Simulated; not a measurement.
# SiGeH3 (quartet): correlated methods under varied settings

What do other methods and options give for SiGeH3 (quartet) at this geometry, and how long do they take?

Method: the settings change from run to run; program: unnamed code, Gaussian basis.

20 further runs of the same task are left out: 5 that didn't finish, 15 set aside as unsound or not needed.

### 1 The geometry

The geometry is a PBE0/def2-TZVP stationary point (not a proven minimum) of the parent state, kept for this charge and spin. No spin-orbit coupling is included. The filled d shell of Ge may be among the frozen orbitals whatever the setting's name suggests; the logs give the count.

5 atoms, charge 0, spin multiplicity 4.

Atoms are counted from 1 here; the program's logs count them from 0.

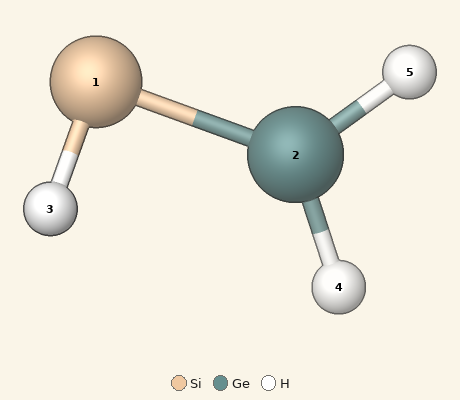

The structure; silicon light orange, germanium teal, hydrogen white; atoms are numbered from 1 in the order of the file.

### 2 NEVPT2(3,6)/STO-3G

The input, in.yaml:

```yaml
crystal:
  periodic: [false, false, false]
  atoms:
    - {symbol: Si, position_ang: [-0.029136, 0.091097, 1.686343]}
    - {symbol: Ge, position_ang: [0.012867, -0.015562, -0.633584]}
    - {symbol: H, position_ang: [0.234107, -1.409018, 1.752329]}
    - {symbol: H, position_ang: [-0.326649, -1.233564, -1.525626]}
    - {symbol: H, position_ang: [-0.022892, 1.225734, -1.554392]}
basis:
  gaussian: {orbitals: STO-3G, fitting: {mean_field: def2-universal-jkfit}}
magnetization: {spin_polarized: false, initial_magnetization: 3}
correlation: {method: sc_nevpt2, electrons: valence, active_space: {window: {electrons: 3, orbitals: 6}}}
```

Run with:

```console
dft run in.yaml --threads 1 --pin off --events-out ev --progress --plain --max-ram 2393MiB
```

Log:

```text
Functional definition: HF
  name "HF"
  cite "Fock, Z. Phys. 61, 126 (1930) doi:10.1007/BF01340294"
  parent pbe
  exchange = exact_x
  correlation = 0
448 factors; integrals over basis functions are off by at most 1.6e-2 eV
mean field evaluation 1: about -63644.8006 eV, gradient 7.0e0 eV
mean field evaluation 2: about -63645.4251 eV, gradient 2.3e0 eV
mean field evaluation 4: about -63645.5289 eV, gradient 9.3e-2 eV
mean field -63645.52908880 eV, -2338.9300535245 hartree, gradient 1.4e-6 eV, S^2 3.750000; 0 other end points of the search recorded, 0 dependent functions left out
reference -63645.52908880 eV, -2338.9300535245 hartree; 26, 23 occupied and 4, 7 virtual orbitals, 448 factors
state -63645.53037880 eV, -2338.9301009308 hartree
state -63645.53037880 eV, -2338.9301009308 hartree; corrected -63646.70609873 eV, -2338.9733078416 hartree
WARN: 3 active orbitals are nearly empty or full. The corrections depend on them more than the energy does, and are more stable in an active space without them
Total energy: -63646.70609873 eV, -2338.9733078416 hartree
```

Run time: 1.8 s. Hardware: 1 thread of Arm Neoverse V1, shared host.

From the report: 20 determinants; active occupations 1.00, 1.00, 1.00, 0.00, 0.00, 0.00. The report marks this result as in doubt.

### 3 MP2 on ROHF/6-31G*

in.yaml, as its differences from that of step 2:

```diff
@@ -9,4 +9,4 @@
 basis:
-  gaussian: {orbitals: STO-3G, fitting: {mean_field: def2-universal-jkfit}}
+  gaussian: {orbitals: "6-31G*"}
 magnetization: {spin_polarized: false, initial_magnetization: 3}
-correlation: {method: sc_nevpt2, electrons: valence, active_space: {window: {electrons: 3, orbitals: 6}}}
+correlation: {method: mp2, electrons: valence}
```

Launched as before.

Log:

```text
Functional definition: HF
  name "HF"
  cite "Fock, Z. Phys. 61, 126 (1930) doi:10.1007/BF01340294"
  parent pbe
  exchange = exact_x
  correlation = 0
571 factors; integrals over basis functions are off by at most 9.4e-4 eV
mean field evaluation 1: about -64370.0995 eV, gradient 9.9e0 eV
mean field evaluation 2: about -64370.1269 eV, gradient 9.9e0 eV
mean field evaluation 4: about -64371.2302 eV, gradient 1.9e0 eV
mean field evaluation 8: about -64371.2637 eV, gradient 2.0e-1 eV
mean field -64371.26474641 eV, -2365.6003470202 hartree, gradient 7.2e-6 eV, S^2 3.750000; 0 other end points of the search recorded, 0 dependent functions left out
mean field evaluation 16: about -64371.1382 eV, gradient 3.3e0 eV
14 core orbitals not correlated: weight in the atoms' cores, before any rotation towards them, 1.000 or more for the frozen orbitals, at most 0.000 for the correlated occupied ones
reference -64371.26474641 eV, -2365.6003470202 hartree; 12, 9 occupied and 34, 37 virtual orbitals, 571 factors
second order -8.06198475 eV of doubles, -0.07848467 eV of singles
Total energy: -64379.40521583 eV, -2365.8995037537 hartree
```

It took 1.4 s on 1 thread of Arm Neoverse V1, shared host.

### 4 BCCD on ROHF/STO-3G

in.yaml, as its differences from that of step 3:

```diff
@@ -9,4 +9,5 @@
 basis:
-  gaussian: {orbitals: "6-31G*"}
+  gaussian: {orbitals: STO-3G}
 magnetization: {spin_polarized: false, initial_magnetization: 3}
-correlation: {method: mp2, electrons: valence}
+correlation: {method: bccd, electrons: outside_noble_gas}
+output: {forces: true}
```

The command is unchanged.

Log, shortened:

```text
Functional definition: HF
  name "HF"
  cite "Fock, Z. Phys. 61, 126 (1930) doi:10.1007/BF01340294"
  parent pbe
[...]
312 factors; integrals over basis functions are off by at most 3.1e-5 eV
[...]
mean field -63645.50775758 eV, -2338.9292696163 hartree, gradient 2.9e-6 eV, S^2 3.750000; 0 other end points of the search recorded, 0 dependent functions left out
[...]
19 core orbitals not correlated, not the lowest: weight in the atoms' cores, before any rotation towards them, 0.656 or more for the frozen orbitals, at most 0.340 for the correlated occupied ones
reference -63645.50775758 eV, -2338.9292696163 hartree; 7, 4 occupied and 4, 7 virtual orbitals, 312 factors
second order -1.24480578 eV of doubles, -0.02944032 eV of singles
cycle   1  -1.73404986 eV  change   -4.6e-1 eV  update   6.4e-2
[...]
cycle  12  -2.03094684 eV  change    1.3e-6 eV  update   1.0e-6
[...]
Total energy: -63647.53870442 eV, -2339.0039055361 hartree
Atom 0 at    -0.029136     0.091097     1.686343 Å, force     0.057333    -2.327757    -0.687401 eV/Å
Atom 1 at     0.012867    -0.015562    -0.633584 Å, force     0.123639     1.077390    -3.142462 eV/Å
Atom 2 at     0.234107    -1.409018     1.752329 Å, force    -0.150927     1.286144     1.319151 eV/Å
Atom 3 at    -0.326649    -1.233564    -1.525626 Å, force     0.060549     1.163360     1.411068 eV/Å
Atom 4 at    -0.022892     1.225734    -1.554392 Å, force    -0.090595    -1.199137     1.099645 eV/Å
Dipole moment:    -0.039570     0.161929     0.385695 e Å
```

Wall time 0.85 s (1 thread of Arm Neoverse V1, shared host).

From the report: correlation -2.0309 eV; largest double amplitude 0.05.

### 5 MP2 on ROHF/6-31G

in.yaml, as its differences from that of step 4:

```diff
@@ -9,5 +9,5 @@
 basis:
-  gaussian: {orbitals: STO-3G}
+  gaussian: {orbitals: 6-31G}
 magnetization: {spin_polarized: false, initial_magnetization: 3}
-correlation: {method: bccd, electrons: outside_noble_gas}
-output: {forces: true}
+correlation: {method: mp2, electrons: outside_noble_gas}
+scf: {lower_state_search: off}
```

Launched as before.

Log, shortened:

```text
Functional definition: HF
  name "HF"
  cite "Fock, Z. Phys. 61, 126 (1930) doi:10.1007/BF01340294"
  parent pbe
[...]
486 factors; integrals over basis functions are off by at most 4.5e-4 eV
[...]
mean field -64369.09116001 eV, -2365.5204691932 hartree, gradient 8.1e-6 eV, S^2 3.750000; 0 other end points of the search recorded, 0 dependent functions left out
19 core orbitals not correlated: weight in the atoms' cores, before any rotation towards them, 0.998 or more for the frozen orbitals, at most 0.001 for the correlated occupied ones
reference -64369.09116001 eV, -2365.5204691932 hartree; 7, 4 occupied and 22, 25 virtual orbitals, 486 factors
second order -2.01464399 eV of doubles, -0.04248991 eV of singles
Total energy: -64371.14829391 eV, -2365.5960674697 hartree
Checks for a lower state left out: stability, starts, cluster_reference, orbital_swaps, neighbouring_geometries, increment
```

It took 0.57 s on 1 thread of Arm Neoverse V1, shared host.

### 6 CCSDT on ROHF/6-31G

in.yaml, as its differences from that of step 5:

```diff
@@ -11,3 +11,3 @@
 magnetization: {spin_polarized: false, initial_magnetization: 3}
-correlation: {method: mp2, electrons: outside_noble_gas}
-scf: {lower_state_search: off}
+correlation: {method: ccsdt, electrons: outside_noble_gas}
+scf: {omitted_lower_state_checks: [cluster_reference]}
```

Same command.

Log, shortened:

```text
Functional definition: HF
  name "HF"
  cite "Fock, Z. Phys. 61, 126 (1930) doi:10.1007/BF01340294"
  parent pbe
[...]
885 factors; integrals over basis functions are off by at most 7.3e-8 eV
[...]
mean field -64369.09168165 eV, -2365.5204883632 hartree, gradient 1.6e-6 eV, S^2 3.750000; 0 other end points of the search recorded, 0 dependent functions left out
19 core orbitals not correlated: weight in the atoms' cores, before any rotation towards them, 0.998 or more for the frozen orbitals, at most 0.001 for the correlated occupied ones
reference -64369.09168165 eV, -2365.5204883632 hartree; 7, 4 occupied and 22, 25 virtual orbitals, 885 factors
second order -2.01467777 eV of doubles, -0.04248697 eV of singles
cycle   1  -2.57332652 eV  change   -5.2e-1 eV  update   6.9e-2
[...]
cycle  15  -2.92764872 eV  change    1.1e-6 eV  update   1.0e-6
Total energy: -64372.01933037 eV, -2365.6280774691 hartree
Checks for a lower state left out: cluster_reference
```

It took 8.5 s on 1 thread of Arm Neoverse V1, shared host.

From the report: correlation -2.9276 eV; T1 0.018; largest double amplitude 0.05.

### 7 NEVPT2(9,6)/cc-pVDZ

in.yaml, as its differences from that of step 6:

```diff
@@ -9,5 +9,4 @@
 basis:
-  gaussian: {orbitals: 6-31G}
+  gaussian: {orbitals: cc-pVDZ}
 magnetization: {spin_polarized: false, initial_magnetization: 3}
-correlation: {method: ccsdt, electrons: outside_noble_gas}
-scf: {omitted_lower_state_checks: [cluster_reference]}
+correlation: {method: sc_nevpt2, electrons: outside_noble_gas, active_space: {window: {electrons: 9, orbitals: 6}, states: [{multiplicity: 4, weights: [0.5, 0.5]}], root: 0}}
```

Same command.

Log:

```text
Functional definition: HF
  name "HF"
  cite "Fock, Z. Phys. 61, 126 (1930) doi:10.1007/BF01340294"
  parent pbe
  exchange = exact_x
  correlation = 0
1192 factors; integrals over basis functions are off by at most 2.0e-7 eV
mean field evaluation 1: about -64377.5917 eV, gradient 1.0e1 eV
mean field evaluation 2: about -64377.6163 eV, gradient 1.0e1 eV
mean field evaluation 4: about -64378.7497 eV, gradient 1.2e0 eV
mean field evaluation 8: about -64378.7845 eV, gradient 1.2e-1 eV
mean field -64378.78493804 eV, -2365.8767089653 hartree, gradient 2.2e-6 eV, S^2 3.750000; 0 other end points of the search recorded, 0 dependent functions left out
reference -64378.78493804 eV, -2365.8767089653 hartree; 26, 23 occupied and 34, 37 virtual orbitals, 1192 factors
state -64378.55624129 eV, -2365.8683045148 hartree
state -64375.70353453 eV, -2365.7634694747 hartree
state -64378.55624129 eV, -2365.8683045148 hartree; corrected -64382.54802047 eV, -2366.0149996940 hartree
state -64375.70353453 eV, -2365.7634694747 hartree; corrected -64380.10905179 eV, -2365.9253692480 hartree
Total energy: -64382.54802047 eV, -2366.0149996940 hartree
```

It took 5.5 s on 1 thread of Arm Neoverse V1, shared host.

From the report: 20 determinants; active occupations (of the averaged states) 2.00, 2.00, 1.50, 1.50, 1.00, 1.00.

### 8 MP2 on UHF/6-31G

The input, in.yaml:

```yaml
crystal:
  periodic: [false, false, false]
  atoms:
    - {symbol: Si, position_ang: [-0.029136, 0.091097, 1.686343]}
    - {symbol: Ge, position_ang: [0.012867, -0.015562, -0.633584]}
    - {symbol: H, position_ang: [0.234107, -1.409018, 1.752329]}
    - {symbol: H, position_ang: [-0.326649, -1.233564, -1.525626]}
    - {symbol: H, position_ang: [-0.022892, 1.225734, -1.554392]}
basis:
  gaussian: {orbitals: 6-31G}
magnetization: {spin_polarized: true, initial_magnetization: 3}
correlation: {method: mp2, electrons: all}
accuracy: high
output: {forces: true}
```

The command is unchanged.

Log, shortened:

```text
Functional definition: HF
  name "HF"
  cite "Fock, Z. Phys. 61, 126 (1930) doi:10.1007/BF01340294"
  parent pbe
[...]
910 factors; integrals over basis functions are off by at most 4.5e-9 eV
[...]
mean field -64369.17482124 eV, -2365.5235436869 hartree, gradient 5.0e-8 eV, S^2 3.766709; 0 other end points of the search recorded, 0 dependent functions left out
reference -64369.17482124 eV, -2365.5235436869 hartree; 26, 23 occupied and 22, 25 virtual orbitals, 910 factors
second order -7.79255370 eV of doubles, -0.00000000 eV of singles
[...]
Total energy: -64376.96737494 eV, -2365.8099147534 hartree
Atom 0 at    -0.029136     0.091097     1.686343 Å, force    -0.207026    -0.954178     0.610215 eV/Å
Atom 1 at     0.012867    -0.015562    -0.633584 Å, force     0.509555     0.901607    -2.498892 eV/Å
Atom 2 at     0.234107    -1.409018     1.752329 Å, force     0.072653     0.097865     1.135063 eV/Å
Atom 3 at    -0.326649    -1.233564    -1.525626 Å, force    -0.283547    -0.147966     0.553636 eV/Å
Atom 4 at    -0.022892     1.225734    -1.554392 Å, force    -0.091635     0.102672     0.199977 eV/Å
Dipole moment:    -0.064056     0.079009     0.248748 e Å
```

Wall time 4.1 s (1 thread of Arm Neoverse V1, shared host).

From the report: ⟨S²⟩ of the determinant 3.767 (pure quartet: 3.75).

### 9 CCSD(T) on UHF/cc-pVDZ

in.yaml, as its differences from that of step 8:

```diff
@@ -9,6 +9,5 @@
 basis:
-  gaussian: {orbitals: 6-31G}
+  gaussian: {orbitals: cc-pVDZ}
 magnetization: {spin_polarized: true, initial_magnetization: 3}
-correlation: {method: mp2, electrons: all}
-accuracy: high
-output: {forces: true}
+correlation: {method: ccsd_t, electrons: outside_noble_gas}
+scf: {omitted_lower_state_checks: [cluster_reference]}
```

Launched as before.

Log, shortened:

```text
Functional definition: HF
  name "HF"
  cite "Fock, Z. Phys. 61, 126 (1930) doi:10.1007/BF01340294"
  parent pbe
[...]
641 factors; integrals over basis functions are off by at most 1.3e-3 eV
[...]
mean field -64378.91984581 eV, -2365.8816667345 hartree, gradient 1.7e-6 eV, S^2 3.768760; 0 other end points of the search recorded, 0 dependent functions left out
19 core orbitals not correlated: weight in the atoms' cores, before any rotation towards them, 0.999 or more for the frozen orbitals, at most 0.000 for the correlated occupied ones
reference -64378.91984581 eV, -2365.8816667345 hartree; 7, 4 occupied and 34, 37 virtual orbitals, 641 factors
second order -3.94801771 eV of doubles, -0.00000000 eV of singles
cycle   1  -4.68360140 eV  change   -7.4e-1 eV  update   7.1e-2
[...]
cycle  14  -4.99561151 eV  change    4.4e-6 eV  update   2.6e-6
perturbative correction -0.13678242 eV, -0.0050266613 hartree
Total energy: -64384.05223974 eV, -2366.0702787325 hartree
Checks for a lower state left out: cluster_reference
```

It took 2.3 s on 1 thread of Arm Neoverse V1, shared host.

From the report: ⟨S²⟩ of the determinant 3.769 (pure quartet: 3.75); correlation -5.1324 eV; T1 0.018; largest double amplitude 0.03.

### 10 HF/STO-3G

in.yaml, as its differences from that of step 9:

```diff
@@ -9,5 +9,5 @@
 basis:
-  gaussian: {orbitals: cc-pVDZ}
+  gaussian: {orbitals: STO-3G}
 magnetization: {spin_polarized: true, initial_magnetization: 3}
-correlation: {method: ccsd_t, electrons: outside_noble_gas}
-scf: {omitted_lower_state_checks: [cluster_reference]}
+hamiltonian: {xc: hf}
+output: {orbitals: {seedname: orbitals}}
```

Launched as before.

Log:

```text
Functional definition: HF
  name "HF"
  cite "Fock, Z. Phys. 61, 126 (1930) doi:10.1007/BF01340294"
  parent pbe
  exchange = exact_x
  correlation = 0
312 factors; integrals over basis functions are off by at most 3.1e-5 eV
mean field evaluation 1: about -63644.7193 eV, gradient 6.3e0 eV
mean field evaluation 2: about -63644.7333 eV, gradient 6.3e0 eV
mean field evaluation 4: about -63645.5410 eV, gradient 1.0e0 eV
mean field evaluation 8: about -63645.5808 eV, gradient 4.3e-3 eV
mean field -63645.58078308 eV, -2338.9319532540 hartree, gradient 1.4e-5 eV, S^2 3.764535; 0 other end points of the search recorded, 0 dependent functions left out
reference -63645.58078308 eV, -2338.9319532540 hartree; 26, 23 occupied and 4, 7 virtual orbitals, 312 factors
Total energy: -63645.58078308 eV, -2338.9319532540 hartree
```

It took 0.24 s on 1 thread of Arm Neoverse V1, shared host.

From the report: ⟨S²⟩ of the determinant 3.765 (pure quartet: 3.75).

### 11 All runs side by side

Where basis and cores are those of an earlier UCCSDT(Q)/cc-pVDZ run (-64384.0930 eV), and the state is the same kind, the miss against it is given. † marks a result that the program doubts.

```csv
level,correlated,functions,energy (eV),from UCCSDT(Q) (meV),time
"NEVPT2(3,6)/STO-3G †",valence,30,-63646.7061,,1.8 s
MP2 on ROHF/6-31G*,valence,60,-64379.4052,,1.4 s
BCCD on ROHF/STO-3G,outside noble gas,30,-63647.5387,,0.85 s
MP2 on ROHF/6-31G,outside noble gas,48,-64371.1483,,0.57 s
CCSDT on ROHF/6-31G,outside noble gas,48,-64372.0193,,8.5 s
"NEVPT2(9,6)/cc-pVDZ (lowest root of an average)",outside noble gas,60,-64382.5480,,5.5 s
MP2 on UHF/6-31G,all,48,-64376.9674,,4.1 s
CCSD(T) on UHF/cc-pVDZ,outside noble gas,60,-64384.0522,40.8,2.3 s
HF/STO-3G,,30,-63645.5808,,0.24 s
```

### 12 Results

| quantity | value |
| --- | --- |
| runs | 9 |
| quickest | HF/STO-3G, 0.24 s |
| slowest | CCSDT on ROHF/6-31G, 8.5 s |

What this shows: Total energies in different bases, with other cores or another treatment of relativity can't be set against each other. CCSDT on ROHF/6-31G took 35 times as long as HF/STO-3G; the jobs differ in more than the method.
